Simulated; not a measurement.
## The substitutional impurity S_P in BP (F-43m) at charge −1

One charge state (−1) of a substitutional impurity in BP (F-43m), run in a cell of 54 host atoms with 1 P taken out and 1 S put in.

Method: plane-wave PAW DFT, r2SCAN; relaxation and single points of a defect supercell at fixed charge in a uniform background.

### 1. The starting structure

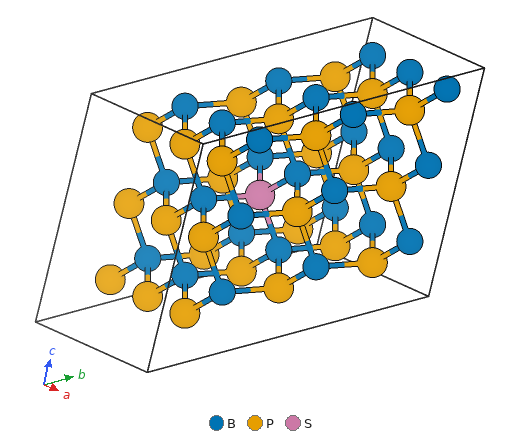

The starting structure, seen slightly off an axis (boron blue, phosphorus orange, sulfur pink).

The cell holds 54 atoms: 27 B, 26 P and 1 S. Cell: a = 9.623 Å, b = 9.623 Å, c = 9.623 Å, α = 60.0°, β = 60.0°, γ = 60.0°. It derives from BP (space group F-43m). Nearest the centre at fractional (0.250, 0.583, 0.583): S10 at 0.00 Å, B35 at 1.96 Å, B29 at 1.96 Å, B17 at 1.96 Å, B33 at 1.96 Å, P28 at 3.21 Å, P14 at 3.21 Å, P6 at 3.21 Å. The cell carries charge −1.

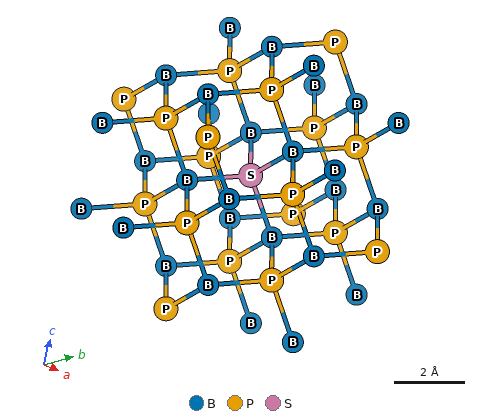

The atoms within 5 Å of the centre.

Coordinates:

```xyz
54
Lattice="0.0000 6.8046 6.8046 6.8046 0.0000 6.8046 6.8046 6.8046 0.0000" Properties=species:S:1:pos:R:3 pbc="T T T"
B     0.0000    0.0000    0.0000
P     3.4023    3.4023    3.4023
B     2.2682    2.2682    0.0000
P     5.6705    5.6705    3.4023
B     4.5364    4.5364    0.0000
P     7.9386    7.9386    3.4023
B     2.2682    0.0000    2.2682
P     5.6705    3.4023    5.6705
B     4.5364    2.2682    2.2682
S     7.9386    5.6705    5.6705
B     6.8046    4.5364    2.2682
P    10.2068    7.9386    5.6705
B     4.5364    0.0000    4.5364
P     7.9386    3.4023    7.9386
B     6.8046    2.2682    4.5364
P    10.2068    5.6705    7.9386
B     9.0727    4.5364    4.5364
P    12.4750    7.9386    7.9386
B     0.0000    2.2682    2.2682
P     3.4023    5.6705    5.6705
B     2.2682    4.5364    2.2682
P     5.6705    7.9386    5.6705
B     4.5364    6.8046    2.2682
P     7.9386   10.2068    5.6705
B     2.2682    2.2682    4.5364
P     5.6705    5.6705    7.9386
B     4.5364    4.5364    4.5364
P     7.9386    7.9386    7.9386
B     6.8046    6.8046    4.5364
P    10.2068   10.2068    7.9386
B     4.5364    2.2682    6.8046
P     7.9386    5.6705   10.2068
B     6.8046    4.5364    6.8046
P    10.2068    7.9386   10.2068
B     9.0727    6.8046    6.8046
P    12.4750   10.2068   10.2068
B     0.0000    4.5364    4.5364
P     3.4023    7.9386    7.9386
B     2.2682    6.8046    4.5364
P     5.6705   10.2068    7.9386
B     4.5364    9.0727    4.5364
P     7.9386   12.4750    7.9386
B     2.2682    4.5364    6.8046
P     5.6705    7.9386   10.2068
B     4.5364    6.8046    6.8046
P     7.9386   10.2068   10.2068
B     6.8046    9.0727    6.8046
P    10.2068   12.4750   10.2068
B     4.5364    4.5364    9.0727
P     7.9386    7.9386   12.4750
B     6.8046    6.8046    9.0727
P    10.2068   10.2068   12.4750
B     9.0727    9.0727    9.0727
P    12.4750   12.4750   12.4750
```

Known beforehand: the electronic dielectric constant, 9.31, and the static one, 9.42, computed on the host (DFPT, PBEsol, on the r2SCAN cell), and a cell off the functional's own equilibrium shifts the ionic part.

The cell's shortest repeat is 9.6 Å.

The run is spin-polarised, with the moment locked to 2 μB.

### 2. Geometry, r2SCAN

Each atom starts 0.05 Å or so off its site in a random direction: a symmetric start keeps its symmetry, and would miss off-centre moves and Jahn–Teller distortions. Forces are taken on a 2×2×2 shifted mesh. The cell holds 1 electron more than the neutral one, with a uniform background that keeps it neutral on the whole. The moment is locked at 2 μB to get this spin state; other moments, where tried, are runs of their own.

qm1_M2.relax/input.yaml

```yaml
crystal:
  lattice:
    - [0.0, 2.26818541, 2.26818541]
    - [2.26818541, 0.0, 2.26818541]
    - [2.26818541, 2.26818541, 0.0]
  atoms:
    - { symbol: B, position: [0.0, 0.0, 0.0] }
    - { symbol: P, position: [0.75, 0.75, 0.75] }
  supercell: [3, 3, 3]
  defects: [{ substitution: { at: 9, symbol: S } }]
total_charge: -1
basis:
  ecutwfc: 500
  xc_grid: 2
hamiltonian:
  xc: r2scan
  pseudopotentials: { kind: paw, paw: { folder: soft_1 } }
kpoints:
  mp_grid: { grid: [2, 2, 2], shift: [0.5, 0.5, 0.5] }
magnetization:
  spin_polarized: true
  initial_magnetization: 2
  spin_locking: { lock_magnetization: hard }
scf:
  occupations: { method: fixed }
  max_iter: 100
output:
  forces: true
  charged_corrections: { epsilon: 9.31, static_epsilon: 9.42 }
relax:
  f_tol: 0.02
  max_steps: 80
  random_displacement: { amplitude: 0.05, seed: 7746 }
checkpoint:
  write: "../qm1_M2.relax.run"
  compress: false
  write_wavefunctions: true
  write_every: 100000
```

On the command line:

```sh
> dft run input.yaml --threads 4 --pin off --max-ram 7536MiB --backend cpu --events-out ev --progress --plain --runs-dir out
```

Numbers of over 12 decimals in the logs are rounded to 6 here.

Output:

```text
[... repeated set-up lines and file paths are left out, and long positions are rounded to six places ...]
Warning: This run holds its total moment fixed (magnetization.spin_locking.lock_magnetization: hard) and mixes its density by anderson or broyden (scf.mixing.algorithm, typed or taken by auto). [...]
Engine: dft, aarch64-unknown-linux-gnu
Pseudopotentials: kind: paw
Pseudopotential: B, paw, valence charge 3, recommended cutoff 500 eV (meta_gga), soft_1/B.paw
Pseudopotential: P, paw, valence charge 5, recommended cutoff 500 eV (meta_gga), soft_1/P.paw
Pseudopotential: S, paw, valence charge 6, recommended cutoff 500 eV (meta_gga), soft_1/S.paw
Functional definition: r2SCAN
  parameter k0 = 0.174
  parameter k1 = 0.065
  parameter a1 = 4.9479
  exchange = r2scan_x(k0 = k0, k1 = k1, a1 = a1)
  correlation = r2scan_c
Crystal: 54 atoms, lattice volume = 630.129 Å³
Basis set: ecut = 500 eV, 16049 PW (Γ), exchange–correlation on 144×144×144 points (8 copies of the dense FFT grid, shifted against one another)
Bands: 164, of which v1, the nominal top of the filled ones, is band 109 counted from 1 (108 counted from 0)
Symmetry: 1 space group operations
k-points: 4 of 8 (time reversal used)
Non-local potential: B, projectors of the file, l = 0: 2, l = 1: 2, l = 2: 1
Non-local potential: P, projectors of the file, l = 0: 2, l = 1: 2, l = 2: 1
Non-local potential: S, projectors of the file, l = 0: 2, l = 1: 2, l = 2: 1
PAW form: soft (Blöchl's): semilocal exchange-correlation on the pseudo side does not see the compensation charge
PAW frozen core: B, regenerated for the run's functional (the file was generated under x = pbe(κ = 0.804, μ = 0.219515), c = pbe(β = 0.066725))
PAW frozen core: P, regenerated for the run's functional (the file was generated under x = pbe(κ = 0.804, μ = 0.219515), c = pbe(β = 0.066725))
PAW frozen core: S, regenerated for the run's functional (the file was generated under x = pbe(κ = 0.804, μ = 0.219515), c = pbe(β = 0.066725))
PAW one-centre angular grid: B, 302 points (default); XC on 223 of its mesh's 2233 points in the sphere
PAW one-centre angular grid: P, 302 points (default); XC on 160 Gauss nodes
PAW one-centre angular grid: S, 302 points (default); XC on 160 Gauss nodes
Initial density: superposition of atomic densities (chi_scale 0.1, normalization cell, long waves kept (reshape's long-wave potential 0.16 eV rms))
Starting moments: Σ|m| = 2 μB on 54 of 54 sites
Initial wavefunctions: pseudopotential atomic-orbital guess
Functional: x = r2scan, c = r2scan; τ floored in thin density (d = 2e-4 eV/Å³)
SCF iter   1: F=—  HF=-24893.733565 eV  |F-HF|=—  |Δ(HF+E_count)|=         —  Δρ=4.32e-2 (↑4.22e-2 ↓4.32e-2)  dr2=5.53e1  dr2_τ=1.44e0  dr2_m=4.43e-3  M=2.000 μB ∫|m|=2.000 μB  β_m=1.20  ethr=3.10e-3  ⟨swp⟩=5.8  Hψ=4690  notcnv=0  defer=410
preconditioner: auto → Resta (q_TF=auto, 2.286 Å⁻¹)  ε∞=4.5  [insulator: Δε(μ)=0.044 eV  Ē_g=11.656 eV  n_scr=136 (ndim 8)  ℏωp=21.8 eV  f_vac=0.000  ε∞_Penn≈4.5]
spin=Collinear: Resta preconditioning applied to the charge; magnetization (m = ρ↑ − ρ↓) channel mixes plain (no charge-response kernel on spin).
SCF iter   2: F=—  HF=-24886.293098 eV  |F-HF|=—  |Δ(HF+E_count)|=    7.44e0  Δρ=2.95e-2 (↑2.92e-2 ↓2.95e-2)  dr2=2.38e1  dr2_τ=4.78e-2  dr2_m=1.62e-3  M=2.000 μB ∫|m|=2.003 μB  β_m=1.20  ethr=3.10e-3  ⟨swp⟩=3.0  Hψ=2186  notcnv=0  defer=411  κ⁻¹=1.0e0(r=1)
SCF iter   3: F=—  HF=-24882.574360 eV  |F-HF|=—  |Δ(HF+E_count)|=    3.72e0  Δρ=1.09e-2 (↑1.09e-2 ↓1.08e-2)  dr2=2.72e0  dr2_τ=1.08e-2  dr2_m=1.28e-3  M=2.000 μB ∫|m|=2.020 μB  β_m=1.20  ethr=3.10e-3  ⟨swp⟩=5.8  Hψ=1999  notcnv=0  defer=413  κ⁻¹=5.6e-2(r=2)
SCF iter   4: F=—  HF=-24882.463144 eV  |F-HF|=—  |Δ(HF+E_count)|=   1.11e-1  Δρ=5.67e-3 (↑5.63e-3 ↓5.67e-3)  dr2=8.88e-1  dr2_τ=2.72e-3  dr2_m=1.01e-4  M=2.000 μB ∫|m|=2.023 μB  β_m=1.20  ethr=1.25e-3  ⟨swp⟩=2.9  Hψ=1931  notcnv=0  defer=421  κ⁻¹=7.6e-3(r=3)
SCF iter   5: F=—  HF=-24882.427233 eV  |F-HF|=—  |Δ(HF+E_count)|=   3.59e-2  Δρ=1.26e-3 (↑1.26e-3 ↓1.16e-3)  dr2=7.81e-2  dr2_τ=9.30e-4  dr2_m=6.55e-4  M=2.000 μB ∫|m|=2.021 μB  β_m=1.20  ethr=4.07e-4  ⟨swp⟩=3.9  Hψ=1855  notcnv=0  defer=424  κ⁻¹=2.0e-4(r=4)
SCF iter   6: F=—  HF=-24882.419824 eV  |F-HF|=—  |Δ(HF+E_count)|=   7.41e-3  Δρ=9.00e-4 (↑9.00e-4 ↓8.92e-4)  dr2=1.91e-2  dr2_τ=1.80e-4  dr2_m=2.14e-5  M=2.000 μB ∫|m|=2.020 μB  β_m=1.20  ethr=3.58e-5  ⟨swp⟩=4.0  Hψ=1761  notcnv=0  defer=424  κ⁻¹=2.0e-4(r=5)
SCF iter   7: F=—  HF=-24882.423784 eV  |F-HF|=—  |Δ(HF+E_count)|=   3.96e-3  Δρ=3.47e-4 (↑3.47e-4 ↓3.35e-4)  dr2=1.55e-3  dr2_τ=4.44e-5  dr2_m=2.65e-5  M=2.000 μB ∫|m|=2.018 μB  β_m=1.20  ethr=8.74e-6  ⟨swp⟩=4.2  Hψ=1799  notcnv=0  defer=424  κ⁻¹=2.3e-5(r=6)
SCF iter   8: F=—  HF=-24882.424206 eV  |F-HF|=—  |Δ(HF+E_count)|=   4.22e-4  Δρ=2.50e-4 (↑2.50e-4 ↓2.47e-4)  dr2=7.79e-4  dr2_τ=1.69e-5  dr2_m=2.47e-6  M=2.000 μB ∫|m|=2.019 μB  β_m=1.20  ethr=7.10e-7  ⟨swp⟩=2.2  Hψ=2160  notcnv=0  defer=424  κ⁻¹=6.9e-6(r=7)
SCF iter   9: F=—  HF=-24882.424708 eV  |F-HF|=—  |Δ(HF+E_count)|=   5.02e-4  Δρ=4.17e-5 (↑4.05e-5 ↓4.17e-5)  dr2=2.34e-5  dr2_τ=4.82e-7  dr2_m=2.11e-6  M=2.000 μB ∫|m|=2.019 μB  β_m=1.20  ethr=3.57e-7  ⟨swp⟩=2.0  Hψ=1802  notcnv=0  defer=424  κ⁻¹=7.0e-7(r=8)
SCF iter  10: F=—  HF=-24882.424727 eV  |F-HF|=—  |Δ(HF+E_count)|=   1.99e-5  Δρ=1.40e-5 (↑1.40e-5 ↓1.33e-5)  dr2=3.11e-6  dr2_τ=2.06e-7  dr2_m=1.34e-7  M=2.000 μB ∫|m|=2.019 μB  β_m=1.20  ethr=4.59e-9  ⟨swp⟩=5.4  Hψ=3873  notcnv=0  κ⁻¹=2.4e-7(r=8)
SCF iter  11: F=-24882.424724 eV  HF=-24882.424726 eV  |F-HF|=1.35e-6  |Δ(HF+E_count)|=   1.93e-6  Δρ=7.00e-6 (↑6.92e-6 ↓7.00e-6)  dr2=7.53e-7  dr2_τ=6.90e-8  dr2_m=1.62e-8  M=2.000 μB ∫|m|=2.019 μB  ethr=1.43e-9  ⟨swp⟩=4.2  Hψ=3183  notcnv=0
SCF 1 converged in 11 iterations: F = -24882.424724 eV  dr2 = 7.53e-7
  greatest PAW one-centre occupation: 0.862 electrons in one spin orbital (limit 2), on the S atom at site 9 (counted from 0), in its partial waves of l = 0
relax step   1: F+E_penalty+E_count = -24882.42472421 eV  Δ(F+E_penalty+E_count) = +0.000e0 eV  max|allowed force component| = 1.630e0 eV/Å  Δτ_max = 0.0000 Å  (11 SCF iters, dr2 threshold 1.00e-5 eV, accepted)
[... the SCF cycles and remarks between the steps are left out from here to the last step ...]
relax step   2: F+E_penalty+E_count = -24883.55219485 eV  Δ(F+E_penalty+E_count) = -1.127e0 eV  max|allowed force component| = 7.995e-1 eV/Å  Δτ_max = 0.0656 Å  (6 SCF iters, dr2 threshold 1.00e-4 eV, accepted)
[...]
SCF iter   4: F=—  HF=-24883.900340 eV  |F-HF|=—  |Δ(HF+E_count)|=   4.20e-6  Δρ=3.92e-5 (↑3.92e-5 ↓3.69e-5)  dr2=3.01e-5  dr2_τ=1.22e-7  dr2_m=7.44e-7  M=2.000 μB ∫|m|=2.044 μB  β_m=1.20  ethr=4.65e-8  ⟨swp⟩=2.5  Hψ=1807  notcnv=0  defer=382  κ⁻¹=1.2e-2(r=3)
SCF iter   5: F=—  HF=-24883.900148 eV  |F-HF|=—  |Δ(HF+E_count)|=   1.93e-4  Δρ=1.92e-5 (↑1.91e-5 ↓1.92e-5)  dr2=5.50e-6  dr2_τ=3.82e-8  dr2_m=3.31e-7  M=2.000 μB ∫|m|=2.044 μB  β_m=1.20  ethr=1.38e-8  ⟨swp⟩=2.5  Hψ=1819  notcnv=0  defer=381  κ⁻¹=4.7e-3(r=4)
SCF iter   6: F=—  HF=-24883.900149 eV  |F-HF|=—  |Δ(HF+E_count)|=   1.77e-6  Δρ=6.36e-6 (↑6.36e-6 ↓5.66e-6)  dr2=6.43e-7  dr2_τ=9.12e-9  dr2_m=6.68e-8  M=2.000 μB ∫|m|=2.044 μB  β_m=1.20  ethr=2.53e-9  ⟨swp⟩=2.5  Hψ=1817  notcnv=0  defer=381  κ⁻¹=1.1e-3(r=5)
SCF iter   7: F=—  HF=-24883.900150 eV  |F-HF|=—  |Δ(HF+E_count)|=   3.83e-7  Δρ=3.44e-6 (↑3.44e-6 ↓3.20e-6)  dr2=2.64e-7  dr2_τ=9.47e-10  dr2_m=2.53e-9  M=2.000 μB ∫|m|=2.044 μB  β_m=1.20  ethr=2.95e-10  ⟨swp⟩=2.6  Hψ=1824  notcnv=0  defer=381  κ⁻¹=9.6e-5(r=6)
SCF iter   8: F=—  HF=-24883.900150 eV  |F-HF|=—  |Δ(HF+E_count)|=   7.09e-8  Δρ=1.42e-6 (↑1.24e-6 ↓1.42e-6)  dr2=3.15e-8  dr2_τ=2.45e-10  dr2_m=1.77e-9  M=2.000 μB ∫|m|=2.044 μB  β_m=1.20  ethr=4.59e-11  ⟨swp⟩=3.1  Hψ=4578  notcnv=0  κ⁻¹=1.8e-5(r=7)
SCF iter   9: F=-24883.900150 eV  HF=-24883.900150 eV  |F-HF|=1.42e-9  |Δ(HF+E_count)|=   2.25e-8  Δρ=6.18e-7 (↑5.56e-7 ↓6.18e-7)  dr2=7.97e-9  dr2_τ=5.09e-11  dr2_m=1.47e-10  M=2.000 μB ∫|m|=2.044 μB  ethr=1.45e-11  ⟨swp⟩=4.4  Hψ=3439  notcnv=0
SCF 12 converged in 9 iterations: F = -24883.900150 eV  dr2 = 7.97e-9
relax step  12: F+E_penalty+E_count = -24883.90014981 eV  Δ(F+E_penalty+E_count) = -2.867e-4 eV  max|allowed force component| = 4.039e-3 eV/Å  Δτ_max = 0.0068 Å  (9 SCF iters, accepted)
NSCF: frozen V_eff on 4 k-points
the band table was solved once a step of the walk had ended and its energy, with any forces and stress, was formed, with the checks that follow a solve (7923 applications of the Hamiltonian). They found nothing against the state; [...]
iter 1 solved again at ethr=3.66e-12 eV; its pass at ethr=3.10e-3 eV (dr2=7.99e-9 eV) is discarded
SCF iter   1: F=—  HF=-24883.900150 eV  |F-HF|=—  |Δ(HF+E_count)|=         —  Δρ=6.19e-7 (↑5.56e-7 ↓6.19e-7)  dr2=7.98e-9  dr2_τ=5.10e-11  dr2_m=1.49e-10  M=2.000 μB ∫|m|=2.044 μB  β_m=1.20  ethr=3.66e-12  ⟨swp⟩=1.0  Hψ=3656  notcnv=0
SCF iter   2: F=-24883.900150 eV  HF=-24883.900150 eV  |F-HF|=1.32e-9  |Δ(HF+E_count)|=   1.45e-9  Δρ=4.40e-7 (↑4.22e-7 ↓4.40e-7)  dr2=4.33e-9  dr2_τ=2.47e-11  dr2_m=1.31e-11  M=2.000 μB ∫|m|=2.044 μB  ethr=3.66e-12  ⟨swp⟩=2.5  Hψ=2224  notcnv=0
SCF 13 converged in 2 iterations: F = -24883.900150 eV  dr2 = 4.33e-9
NSCF: frozen V_eff on 4 k-points
the band table was solved once a step of the walk had ended and its energy, with any forces and stress, was formed, with the checks that follow a solve (4907 applications of the Hamiltonian). They found nothing against the state; [...]
SCF converged after 2 iterations
Stability not checked: this state was not tested for a lower state beside it, because the mixer in use, unlike msr1, does not test its closes by its own steps (another_mixer; see scf.mixing.algorithm and scf.lower_state_search)
Magnetization: 2.0000 μB (110.0000 up, 108.0000 down)
Absolute magnetization: 2.0469 μB (∫|ρ↑−ρ↓|, with the PAW one-centre terms)
Spin contamination: 0.0056 ħ² per cell (⟨S²⟩ above its minimum at these occupations)
Per-site moments (μB) at R_I (Å): [(0.00663425, 0.808926), (0.00546143, 0.810348), (0.00883344, 0.808571), [... 51 left out ...]
Free energy (F): -24883.900150 eV
Harris-Foulkes:  -24883.900150 eV  (|F-HF|=1.32e-9)
Internal energy: -24883.900150 eV  (E = F + TS)
E sigma→0 (E₀):  -24883.900150 eV
Fermi energy:    10.982551 (↑ 11.049637, ↓ 8.924535) eV
--- Per-component energies (eV) ---
  E_band       = 515.146015
  E_kinetic    = 3314.335571
  E_local      = -1685.693409  (includes V_loc(G=0)·N_el)
  E_nonlocal   = 1055.312713
  E_hartree    = 478.511803
  E_xc         = -2767.385874
  E_vxc        = -2982.474389  (∫ρ·V_xc dr)
  E_paw        = -17483.556490  (= ΣΔE_a)
  E_vpaw       = -279.208889  (= ΣTr[D̂ρ^β])
  E_aug_tail   = 0.000008  (compensation charges beyond the density's cutoff)
  E_vtau       = 135.850846  (kinetic-family band-sum trace: ∫τ·v_τ [+ j·A + Jᵃ·Aᵃ] dr)
  E_ewald      = -7792.454867
  E_core_change = -2.969605  (= ΣΔE_core)
  E_smearing   = -0.000000  (= −TS)
  E_closure    = 0.000000  (closes the sum)
  E_deformation_potential = -16.227872  (in the stress; not in F)
  Σ components = -24883.900150   (vs F -24883.900150, Δ=0.00e0)
--- Forces (eV/Å), atoms counted from 1 ---
  atom   1  B      0.00164262     0.00143608     0.00132700
  atom   2  P      0.00017524    -0.00100697    -0.00078053
  [... 5 atoms left out ...]
  atom   8  P     -0.00089073    -0.00284362    -0.00064869
  [... 1 atom left out ...]
  atom  10  S      0.00026851     0.00297908     0.00387623
  [... 3 atoms left out ...]
  atom  14  P      0.00028482     0.00011037    -0.00071709
  [... 1 atom left out ...]
  atom  16  P     -0.00136147    -0.00019763     0.00042530
  atom  17  B      0.00116216     0.00376714     0.00365828
  [... 4 atoms left out ...]
  atom  22  P     -0.00092524    -0.00186896     0.00229897
  [... 3 atoms left out ...]
  atom  26  P     -0.00029414     0.00205641    -0.00184537
  [... 2 atoms left out ...]
  atom  29  B      0.00183181     0.00285720    -0.00121324
  [... 3 atoms left out ...]
  atom  33  B      0.00216672    -0.00133976     0.00292986
  [... 1 atom left out ...]
  atom  35  B     -0.00168495    -0.00209256    -0.00161818
  [... 19 atoms left out ...]
  max |Σ_I F_I| component: 5.97e-3 eV/Å
--- Charged-cell corrections in eV (Makov–Payne, q = -1.000 e, ε = 9.420) ---
  F (periodic)     = -24883.900150  (uncorrected; the corrections below are reported, never added to it)
  E_corr1          = +0.257494  (monopole, q²α_M/2εL)
  F Makov-Payne    = -24883.642656  (F + E_corr1; no measured alignment; for a localised charge, not one spread in a band: unchecked)
  no potential alignment in this run, which stands beside a crystal: run the host's input off dft write-host-input, and read the two finished runs by dft place-levels (neither reads a slab, a wire or a sheet, whose cell leaves a vacuum)
--- Band table (eV; the first three rows and the last of 8) ---
  k-point 0 ↑: bands = ["-7.4641", "-6.5587", "-5.8015", "-5.2943", [... 156 left out ...] "15.6922", "15.6923", "16.4866", "16.6974"]
  k-point 1 ↑: bands = ["-7.3663", "-6.4854", "-6.1286", "-5.7978", [... 156 left out ...] "15.6164", "15.6577", "15.7770", "15.8038"]
  [... further k-points left out ...]
--- Relaxed structure (12 steps of the walk, 10 accepted, 0 SCFs on fresh bases) ---
  F+E_penalty+E_count = -24883.90014981 eV   max|allowed force component| = 4.039e-3 eV/Å
  atoms:
    - { symbol: B, position: [-0.000119, -0.001123, 0.001166] }
    - { symbol: P, position: [0.250033, 0.248309, 0.250608] }
    [... 5 atoms left out ...]
    - { symbol: P, position: [0.249315, 0.581339, 0.250782] }
    [... 1 atom left out ...]
    - { symbol: S, position: [0.244528, 0.576667, 0.578982] }
    [... 3 atoms left out ...]
    - { symbol: P, position: [0.249488, 0.914985, 0.252255] }
    [... 1 atom left out ...]
    - { symbol: P, position: [0.250843, 0.916030, 0.585214] }
    - { symbol: B, position: [-0.003155, 0.664715, 0.667006] }
    [... 4 atoms left out ...]
    - { symbol: P, position: [0.582949, 0.249960, 0.583820] }
    [... 3 atoms left out ...]
    - { symbol: P, position: [0.582948, 0.581527, 0.252254] }
    [... 2 atoms left out ...]
    - { symbol: B, position: [0.332648, 0.329023, 0.666961] }
    [... 3 atoms left out ...]
    - { symbol: B, position: [0.332647, 0.664663, 0.331327] }
    [... 1 atom left out ...]
    - { symbol: B, position: [0.343005, 0.675083, 0.677404] }
    [... 19 atoms left out ...]
```

Elapsed: 15 min, on 4 threads of Arm Neoverse V1, shared host; peak memory 3.6 GiB.

(Continued in part 2 of 2.)

[Logs are printed without paths, hosts, clocks, repeated set-up lines and the standing remarks that a program may print on its own settings, such as how far it seeks lower states.]

[Hosts, paths, dates, database ids (printed as entryN), source tags and the programs' standing remarks are cut or masked in the printed files.]

[A defect's name tells the site on which it was built; relaxed atoms can leave that site.]

[For some hosts the program warned that the k-mesh of the response run may be too coarse for force constants and the static dielectric constant; such warnings are not shown here.]
